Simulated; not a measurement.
## Geometry relaxation of Eu₂BBrN₂ (part 1 of 3)

The run: geometry relaxation of Eu₂BBrN₂ (P1, 24 atoms in the cell). Method and program: DFT PBEsol+U, scalar-relativistic, plane waves, PAW, Ueff = 6 eV on Eu f, spin-polarised.

The structure derives from a Materials Project entry. It belongs to a series of runs on one base structure; here: the perfect supercell shaken and relaxed. Figures and captions count atoms from 1; the log counts them from 0 in places.

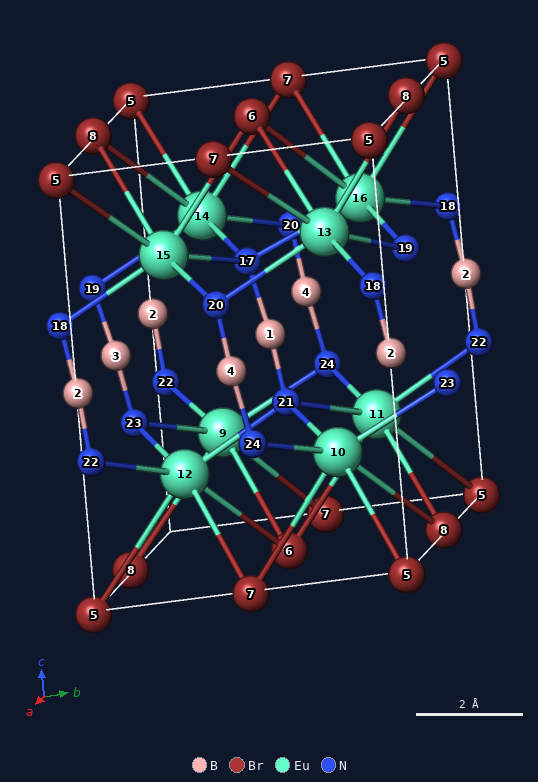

The structure as given in the input (ball-and-stick view of the cell of the calculation, set on other vectors, seen slightly off an axis; bonded neighbours outside the cell are drawn too; atoms are numbered from 1 in the order of the input). An atom can appear more than once, as a periodic image.

## Input file
```yaml
crystal:
  lattice:
    - [4.014966351, 6.9541257106, -1.3e-09]
    - [8.029932702, 0.0, 0.0]
    - [4.014966351, 2.3180419019, -8.8225321723]
  atoms:
    - { symbol: B, position: [0.5055637901, 0.4962741829, 0.499540861] }
    - { symbol: B, position: [0.4966856836, -0.0020827701, 0.5010047288] }
    - { symbol: B, position: [-0.0081232557, 0.5044272469, 0.4970948676] }
    - { symbol: B, position: [-0.0060333508, 0.0026747684, 0.5072162676] }
    - { symbol: Br, position: [0.0085426138, 0.003530751, -0.0069745138] }
    - { symbol: Br, position: [-0.0029950791, 0.5006740759, 0.0017547825] }
    - { symbol: Br, position: [0.5020731205, 0.0047672138, -0.0046342811] }
    - { symbol: Br, position: [0.4959837618, 0.5047024039, 0.0043754723] }
    - { symbol: Eu, position: [0.2475109133, 0.246329402, 0.2497755774], spin: 7.38 }
    - { symbol: Eu, position: [0.2411501276, 0.7583346396, 0.2531761564], spin: 7.38 }
    - { symbol: Eu, position: [0.7553270225, 0.2490627036, 0.2466019389], spin: 7.38 }
    - { symbol: Eu, position: [0.7494181896, 0.7489696323, 0.2462600385], spin: 7.38 }
    - { symbol: Eu, position: [0.7385369424, 0.7440922401, 0.7560502795], spin: 7.38 }
    - { symbol: Eu, position: [0.7498486301, 0.2487770932, 0.7501274444], spin: 7.38 }
    - { symbol: Eu, position: [0.2482931173, 0.7512958944, 0.7514468874], spin: 7.38 }
    - { symbol: Eu, position: [0.2473331483, 0.2517786585, 0.7448414237], spin: 7.38 }
    - { symbol: "N", position: [0.454312227, 0.4484113397, 0.6643341658] }
    - { symbol: "N", position: [0.4501221774, 0.9459617935, 0.6509678876] }
    - { symbol: "N", position: [0.9576408409, 0.454889402, 0.6486094233] }
    - { symbol: "N", position: [0.9445804983, 0.9490427123, 0.6540948578] }
    - { symbol: "N", position: [0.5508783592, 0.5540483652, 0.3496271909] }
    - { symbol: "N", position: [0.5537729601, 0.055031729, 0.3499468812] }
    - { symbol: "N", position: [0.0608454365, 0.5394423016, 0.3438930253] }
    - { symbol: "N", position: [0.0555017801, 0.0464631576, 0.3427994752] }
basis:
  ecutwfc: 420
  xc_grid: 2
kpoints:
  mp_grid: { grid: [2, 2, 2], shift: [0.0, 0.0, 0.0] }
hamiltonian:
  xc: pbesol
  hubbard: { sites: [{ species: Eu, l: f, u_eff: 6.0 }] }
scf:
  occupations: { method: gaussian, width: 0.02 }
  lower_state_search: "off"
output:
  forces: true
  stress: false
  eigenvalues: true
  populations: true
magnetization:
  spin_polarized: true
relax:
  adjacent_minimum: "off"
  f_tol: 0.03
  max_steps: 25
```

Run on 8 threads of Intel Xeon (Granite Rapids), 32 GiB of memory available, shared host.

Launched with:
```bash
dft run input.yaml --threads 8 --pin off --max-ram 14336MiB --backend cpu --events-out ev --progress --plain --runs-dir out
```

## Log
```
B: projections on atomic orbitals take those of the free atom [He] 2s2 2p1, of charge +0.00 (hamiltonian.pseudopotentials.projection_atoms); the dataset's partial waves leave at most 3.0e-9 of an orbital's norm unspanned inside its sphere
Br: projections on atomic orbitals take those of the free atom [Ar 3d10] 4s2 4p5, of charge +0.00 (hamiltonian.pseudopotentials.projection_atoms); the dataset's partial waves leave at most 2.8e-6 of an orbital's norm unspanned inside its sphere
Eu: projections on atomic orbitals take those of the free atom [Kr 4d10] 4f7 5s2 5p6 5d0 6s2, of charge +0.00 (hamiltonian.pseudopotentials.projection_atoms); the dataset's partial waves leave at most 1.0e-3 of an orbital's norm unspanned inside its sphere
N: projections on atomic orbitals take those of the free atom [He] 2s2 2p3, of charge +0.00 (hamiltonian.pseudopotentials.projection_atoms); the dataset's partial waves leave at most 9.3e-9 of an orbital's norm unspanned inside its sphere
Engine: dft, x86_64-unknown-linux-gnu
Pseudopotentials: kind: paw
Pseudopotential: B, paw, valence charge 3, recommended cutoff 420 eV (normal), B.paw
Pseudopotential: Br, paw, valence charge 7, recommended cutoff 420 eV (normal), Br.paw
Pseudopotential: Eu, paw, valence charge 17, recommended cutoff 420 eV (normal), Eu.paw
Pseudopotential: N, paw, valence charge 5, recommended cutoff 420 eV (normal), N.paw
Functional definition: PBEsol
  exchange = pbesol_x
  correlation = pbesol_c
Crystal: 24 atoms, lattice volume = 492.660 Å³
Basis set: ecut = 420 eV, 9719 PW (Γ), exchange–correlation on 108×108×144 points (8 copies of the dense FFT grid, shifted against one another)
Bands: 166, of which v1, the nominal top of the filled ones, is band 108 counted from 1 (107 counted from 0)
Symmetry: 1 space group operations
Space group: P1 (ITA 1), of the structure as read, at distance tolerance 7.9e-5 Å
Magnetic group: BNS 1.1 (UNI 1), of the structure as read, at distance tolerance 7.9e-5 Å
k-points: 8
Non-local potential: B, projectors of the file, l = 0: 2, l = 1: 2, l = 2: 1
Non-local potential: Br, projectors of the file, l = 0: 2, l = 1: 2, l = 2: 2
Non-local potential: Eu, projectors of the file, l = 0: 3, l = 1: 2, l = 2: 2, l = 3: 3
Non-local potential: N, projectors of the file, l = 0: 2, l = 1: 2, l = 2: 1
PAW form: soft (Blöchl's): semilocal exchange-correlation on the pseudo side does not see the compensation charge
PAW frozen core: B, regenerated for the run's functional, and the local potential with it (the file was generated under x = pbe(κ = 0.804, μ = 0.2195149727645171), c = pbe(β = 0.06672455060314922))
PAW frozen core: Br, regenerated for the run's functional, and the local potential with it (the file was generated under x = pbe(κ = 0.804, μ = 0.2195149727645171), c = pbe(β = 0.06672455060314922))
PAW frozen core: Eu, regenerated for the run's functional, and the local potential with it (the file was generated under x = pbe(κ = 0.804, μ = 0.2195149727645171), c = pbe(β = 0.06672455060314922))
PAW frozen core: N, regenerated for the run's functional, and the local potential with it (the file was generated under x = pbe(κ = 0.804, μ = 0.2195149727645171), c = pbe(β = 0.06672455060314922))
PAW one-centre angular grid: B, 110 points (default); XC on 64 Gauss nodes
PAW one-centre angular grid: Br, 110 points (default); XC on 64 Gauss nodes
PAW one-centre angular grid: Eu, 590 points (default); XC on 64 Gauss nodes
PAW one-centre angular grid: N, 110 points (default); XC on 64 Gauss nodes
Initial density: superposition of atomic densities (chi_scale 0.1, normalization cell, long waves kept (reshape's long-wave potential 0.43 eV rms))
Starting moments: Σ|m| = 59.04 μB on 8 of 24 sites
Initial wavefunctions: pseudopotential atomic-orbital guess
Functional: x = pbesol(κ = 0.804, μ = 0.12345679012345678), c = pbesol(β = 0.046)
SCF iter   1: F=—  HF=-83940.991049 eV  |F-HF|=—  |Δ(HF+E_count)|=         —  Δρ=2.53e-1 (↑2.53e-1 ↓1.98e-1)  dr2=1.00e2  dr2_m=2.17e2  M=56.000 μB ∫|m|=57.830 μB  β_m=1.00  ethr=3.10e-3  ⟨swp⟩=7.4  Hψ=11323  notcnv=0  defer=70
preconditioner: auto → Resta (q_TF=auto, 2.378 Å⁻¹)  ε∞=3.9  [insulator: Δε(μ)=0.877 eV  Ē_g=13.932 eV  σ=0.020 eV  W_gap=1.00  n_scr=96 (ndim 8)  ℏωp=23.7 eV  f_vac=0.000  D(μ)=0.00/eV (n_scr^D=0)  ε∞_Penn≈3.9]
spin=Collinear: Resta preconditioning applied to the charge; magnetization (m = ρ↑ − ρ↓) channel mixes plain (no charge-response kernel on spin).
SCF iter   2: F=—  HF=-83874.464345 eV  |F-HF|=—  |Δ(HF+E_count)|=    6.65e1  Δρ=4.74e-2 (↑4.74e-2 ↓2.99e-2)  dr2=2.88e1  dr2_m=3.56e0  M=56.000 μB ∫|m|=57.147 μB  β_m=1.00  ethr=3.10e-3  ⟨swp⟩=6.5  Hψ=7708  notcnv=0  defer=407
SCF iter   3: F=—  HF=-83887.440897 eV  |F-HF|=—  |Δ(HF+E_count)|=    1.30e1  Δρ=1.59e-2 (↑1.59e-2 ↓1.39e-2)  dr2=4.04e0  dr2_m=5.81e-2  M=56.000 μB ∫|m|=57.073 μB  β_m=1.00  ethr=3.10e-3  ⟨swp⟩=8.3  Hψ=9006  notcnv=0  defer=432
SCF iter   4: F=—  HF=-83908.944512 eV  |F-HF|=—  |Δ(HF+E_count)|=    2.15e1  Δρ=6.86e-3 (↑6.48e-3 ↓6.86e-3)  dr2=9.50e-1  dr2_m=3.16e-2  M=56.000 μB ∫|m|=57.069 μB  β_m=0.30  ethr=1.87e-3  ⟨swp⟩=5.9  Hψ=6675  notcnv=0  defer=420
SCF iter   5: F=—  HF=-83921.174406 eV  |F-HF|=—  |Δ(HF+E_count)|=    1.22e1  Δρ=5.72e-3 (↑5.72e-3 ↓4.90e-3)  dr2=1.86e-1  dr2_m=9.74e-2  M=56.000 μB ∫|m|=57.025 μB  β_m=0.30  ethr=4.40e-4  ⟨swp⟩=8.2  Hψ=7067  notcnv=0  defer=427
SCF iter   6: F=—  HF=-83926.231767 eV  |F-HF|=—  |Δ(HF+E_count)|=    5.06e0  Δρ=4.61e-3 (↑3.56e-3 ↓4.61e-3)  dr2=3.63e-2  dr2_m=7.09e-2  M=56.000 μB ∫|m|=57.000 μB  β_m=0.30  ethr=8.60e-5  ⟨swp⟩=5.8  Hψ=6502  notcnv=0  defer=427
SCF iter   7: F=—  HF=-83928.659342 eV  |F-HF|=—  |Δ(HF+E_count)|=    2.43e0  Δρ=3.86e-3 (↑3.84e-3 ↓3.86e-3)  dr2=8.01e-3  dr2_m=6.37e-2  M=56.000 μB ∫|m|=56.997 μB  β_m=0.30  ethr=1.68e-5  ⟨swp⟩=6.1  Hψ=6027  notcnv=0  defer=432
SCF iter   8: F=—  HF=-83929.801098 eV  |F-HF|=—  |Δ(HF+E_count)|=    1.14e0  Δρ=3.40e-3 (↑3.40e-3 ↓3.13e-3)  dr2=1.67e-3  dr2_m=4.78e-2  M=56.000 μB ∫|m|=56.996 μB  β_m=0.30  ethr=3.71e-6  ⟨swp⟩=4.5  Hψ=5682  notcnv=0  defer=421
SCF iter   9: F=—  HF=-83930.337295 eV  |F-HF|=—  |Δ(HF+E_count)|=   5.36e-1  Δρ=2.60e-3 (↑2.49e-3 ↓2.60e-3)  dr2=4.51e-4  dr2_m=2.93e-2  M=56.000 μB ∫|m|=57.004 μB  β_m=0.30  ethr=7.72e-7  ⟨swp⟩=3.6  Hψ=5488  notcnv=0  defer=408
SCF iter  10: F=—  HF=-83930.603453 eV  |F-HF|=—  |Δ(HF+E_count)|=   2.66e-1  Δρ=2.10e-3 (↑1.98e-3 ↓2.10e-3)  dr2=1.19e-4  dr2_m=1.87e-2  M=56.000 μB ∫|m|=57.007 μB  β_m=0.30  ethr=2.09e-7  ⟨swp⟩=4.3  Hψ=6323  notcnv=0  defer=406
SCF iter  11: F=—  HF=-83930.735717 eV  |F-HF|=—  |Δ(HF+E_count)|=   1.32e-1  Δρ=1.66e-3 (↑1.66e-3 ↓1.64e-3)  dr2=1.38e-5  dr2_m=1.23e-2  M=56.000 μB ∫|m|=57.011 μB  β_m=0.30  ethr=5.51e-8  ⟨swp⟩=4.6  Hψ=5969  notcnv=0  defer=405
Mixer restart at iter 11: flushing history
spin-set hold released at iteration 11 (site moments contracting): the magnetisation degrees of freedom join the quasi-Newton model from the next iteration; the mixer history was flushed
SCF iter  12: F=—  HF=-83930.802612 eV  |F-HF|=—  |Δ(HF+E_count)|=   6.69e-2  Δρ=1.30e-3 (↑1.25e-3 ↓1.30e-3)  dr2=1.78e-5  dr2_m=7.32e-3  M=56.000 μB ∫|m|=57.016 μB  β_m=0.65  ethr=6.40e-9  ⟨swp⟩=30.1  Hψ=29054  notcnv=0
SCF iter  13: F=—  HF=-83930.872179 eV  |F-HF|=—  |Δ(HF+E_count)|=   6.96e-2  Δρ=4.41e-4 (↑4.41e-4 ↓1.69e-4)  dr2=3.12e-4  dr2_m=4.12e-4  M=56.000 μB ∫|m|=57.027 μB  β_m=0.68  ethr=6.40e-9  ⟨swp⟩=16.2  Hψ=18892  notcnv=0
SCF iter  14: F=—  HF=-83930.872102 eV  |F-HF|=—  |Δ(HF+E_count)|=   7.70e-5  Δρ=1.16e-4 (↑5.38e-5 ↓1.16e-4)  dr2=3.81e-5  dr2_m=2.72e-5  M=56.000 μB ∫|m|=57.032 μB  β_m=0.69  ethr=6.40e-9  ⟨swp⟩=3.1  Hψ=5852  notcnv=0  defer=28
SCF iter  15: F=-83930.872114 eV  HF=-83930.872111 eV  |F-HF|=2.29e-6  |Δ(HF+E_count)|=   9.17e-6  Δρ=4.53e-5 (↑2.76e-5 ↓4.53e-5)  dr2=1.57e-6  dr2_m=5.92e-6  M=56.000 μB ∫|m|=57.033 μB  ethr=6.40e-9  ⟨swp⟩=13.1  Hψ=13164  notcnv=0
SCF 1 converged in 15 iterations: F = -83930.872114 eV  dr2 = 1.57e-6
  greatest PAW one-centre occupation: 1.000 electrons in one spin orbital (limit 2), on the Eu atom at site 8 (counted from 0), in its partial waves of l = 0
relax step   1: F+E_penalty+E_count = -83930.87211355 eV  Δ(F+E_penalty+E_count) = +0.000e0 eV  max|allowed force component| = 5.126e0 eV/Å  Δτ_max = 0.0000 Å  (15 SCF iters, dr2 threshold 2.25e-5 eV, accepted)
Initial density: handed on by an earlier stage of this run
Starting moments: Σ|m| = 59.04 μB on 8 of 24 sites; this step starts from the density that it was given
Initial wavefunctions: those handed on with the density
iter 1 solved again at ethr=6.31e-4 eV; its pass at ethr=3.10e-3 eV (dr2=1.36e0 eV) is discarded
SCF iter   1: F=—  HF=-83921.983591 eV  |F-HF|=—  |Δ(HF+E_count)|=         —  Δρ=6.90e-2 (↑6.90e-2 ↓5.38e-2)  dr2=1.36e0  dr2_m=1.69e1  M=56.000 μB ∫|m|=57.007 μB  β_m=0.30  ethr=6.31e-4  ⟨swp⟩=1.8  Hψ=13148  notcnv=0  defer=398
preconditioner: auto → Resta (q_TF=auto, 2.378 Å⁻¹)  ε∞=4.0  [insulator: Δε(μ)=1.540 eV  Ē_g=13.657 eV  σ=0.020 eV  W_gap=1.00  n_scr=96 (ndim 8)  ℏωp=23.7 eV  f_vac=0.023  D(μ)=0.00/eV (n_scr^D=0)  ε∞_Penn≈4.0]
spin=Collinear: Resta preconditioning applied to the charge; magnetization (m = ρ↑ − ρ↓) channel mixes plain (no charge-response kernel on spin).
SCF iter   2: F=—  HF=-83926.658954 eV  |F-HF|=—  |Δ(HF+E_count)|=    4.68e0  Δρ=4.92e-2 (↑4.92e-2 ↓3.94e-2)  dr2=4.92e-1  dr2_m=8.79e0  M=56.000 μB ∫|m|=57.012 μB  β_m=0.65  ethr=6.30e-4  ⟨swp⟩=2.9  Hψ=4919  notcnv=0  defer=398
SCF iter   3: F=—  HF=-83931.405169 eV  |F-HF|=—  |Δ(HF+E_count)|=    4.75e0  Δρ=3.30e-3 (↑3.30e-3 ↓3.08e-3)  dr2=1.67e-1  dr2_m=1.21e-2  M=56.000 μB ∫|m|=57.002 μB  β_m=0.60  ethr=2.28e-4  ⟨swp⟩=4.8  Hψ=6169  notcnv=0  defer=398
SCF iter   4: F=—  HF=-83931.375038 eV  |F-HF|=—  |Δ(HF+E_count)|=   3.01e-2  Δρ=9.05e-4 (↑7.40e-4 ↓9.05e-4)  dr2=9.61e-3  dr2_m=1.13e-3  M=56.000 μB ∫|m|=57.014 μB  β_m=0.59  ethr=7.74e-5  ⟨swp⟩=4.2  Hψ=5205  notcnv=0  defer=396
SCF iter   5: F=—  HF=-83931.373643 eV  |F-HF|=—  |Δ(HF+E_count)|=   1.40e-3  Δρ=2.86e-4 (↑2.26e-4 ↓2.86e-4)  dr2=7.46e-4  dr2_m=1.55e-4  M=56.000 μB ∫|m|=57.013 μB  β_m=0.74  ethr=4.45e-6  ⟨swp⟩=2.9  Hψ=4525  notcnv=0  defer=395
SCF iter   6: F=—  HF=-83931.373830 eV  |F-HF|=—  |Δ(HF+E_count)|=   1.87e-4  Δρ=1.15e-4 (↑1.15e-4 ↓1.03e-4)  dr2=2.70e-4  dr2_m=4.53e-6  M=56.000 μB ∫|m|=57.014 μB  β_m=0.67  ethr=3.45e-7  ⟨swp⟩=2.0  Hψ=3919  notcnv=0  defer=395
SCF iter   7: F=-83931.373811 eV  HF=-83931.373809 eV  |F-HF|=2.45e-6  |Δ(HF+E_count)|=   2.12e-5  Δρ=3.17e-5 (↑3.17e-5 ↓2.99e-5)  dr2=3.32e-5  dr2_m=5.94e-7  M=56.000 μB ∫|m|=57.014 μB  ethr=4.63e-8  ⟨swp⟩=20.2  Hψ=19335  notcnv=0
SCF 2 converged in 7 iterations: F = -83931.373811 eV  dr2 = 3.32e-5
[... from here on the iterations of each SCF are left out, up to the last one ...]
relax step   2: F+E_penalty+E_count = -83931.37381101 eV  Δ(F+E_penalty+E_count) = -5.017e-1 eV  max|allowed force component| = 2.813e0 eV/Å  Δτ_max = 0.1556 Å  (7 SCF iters, dr2 threshold 1.00e-4 eV, accepted)
preconditioner: auto → Resta (q_TF=auto, 2.378 Å⁻¹)  ε∞=4.0  [insulator: Δε(μ)=1.584 eV  Ē_g=13.666 eV  σ=0.020 eV  W_gap=1.00  n_scr=96 (ndim 8)  ℏωp=23.7 eV  f_vac=0.032  D(μ)=0.00/eV (n_scr^D=0)  ε∞_Penn≈4.0]
spin=Collinear: Resta preconditioning applied to the charge; magnetization (m = ρ↑ − ρ↓) channel mixes plain (no charge-response kernel on spin).
SCF 3 converged in 6 iterations: F = -83931.620842 eV  dr2 = 5.69e-5
relax step   3: F+E_penalty+E_count = -83931.62084159 eV  Δ(F+E_penalty+E_count) = -2.470e-1 eV  max|allowed force component| = 4.711e-2 eV/Å  Δτ_max = 0.1018 Å  (6 SCF iters, dr2 threshold 1.00e-4 eV, accepted)
preconditioner: auto → Resta (q_TF=auto, 2.378 Å⁻¹)  ε∞=4.0  [insulator: Δε(μ)=1.591 eV  Ē_g=13.662 eV  σ=0.020 eV  W_gap=1.00  n_scr=96 (ndim 8)  ℏωp=23.7 eV  f_vac=0.029  D(μ)=0.00/eV (n_scr^D=0)  ε∞_Penn≈4.0]
spin=Collinear: Resta preconditioning applied to the charge; magnetization (m = ρ↑ − ρ↓) channel mixes plain (no charge-response kernel on spin).
SCF 4 converged in 5 iterations: F = -83931.620869 eV  dr2 = 2.36e-8
  greatest PAW one-centre occupation: 1.000 electrons in one spin orbital (limit 2), on the Eu atom at site 13 (counted from 0), in its partial waves of l = 0
relax step   4: F+E_penalty+E_count = -83931.62086883 eV  Δ(F+E_penalty+E_count) = -2.725e-5 eV  max|allowed force component| = 4.575e-2 eV/Å  Δτ_max = 0.0000 Å  (5 SCF iters, accepted)
```

Time and hardware: the PBEsol+U relaxation behind this (24 atoms in its input) took 47 s (wall time) on 8 threads of Intel Xeon 6975P-C (Granite Rapids). The machine was shared with other jobs. The program was a development build.
